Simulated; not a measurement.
# SiC splits light in two

Moissanite (SiC) in the hexagonal space group P6₃mc, a = 3.076 Å and c = 5.048 Å. The response was computed with LDA, for independent particles, on a mesh of 12 × 12 × 6 k-points.

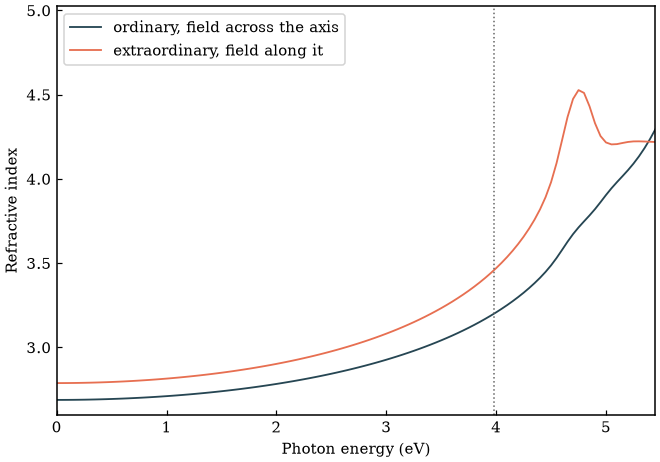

| photon energy (eV) | ordinary | extraordinary | difference |
| --- | --- | --- | --- |
| 0 | 2.688 | 2.788 | 0.100 |
| 1 | 2.711 | 2.815 | 0.104 |
| 2 | 2.783 | 2.902 | 0.119 |
| 3 | 2.927 | 3.081 | 0.154 |

In this calculation the crystal is optically positive below the gap: light polarised along the optic axis sees the higher index, and the difference far below the gap is 0.100. At 3.9 eV, just below the smallest vertical gap on the mesh of 3.98 eV, it is 0.243. The dotted line marks that gap. Local fields are left out. They act differently on the two directions and can change the difference.

Weak waves in the curves can still stem from the k-mesh. Excitons, which would raise the index near the gap, are left out. The smallest gap of all, 2.47 eV on the mesh, is indirect; the weak absorption that sets in there needs phonons and is missing here. LDA as a rule gives too small a gap, and with it too large a refractive index. SiC occurs in many stackings of the same layers; this is one of them.

Cost of the run (SCF and optical response, LDA, SiC, 4 atoms, k-mesh 8×8×5, cutoff 420 eV, dense mesh 12×12×6): 21 s of wall time on 4 threads of Arm Neoverse V1, shared host.
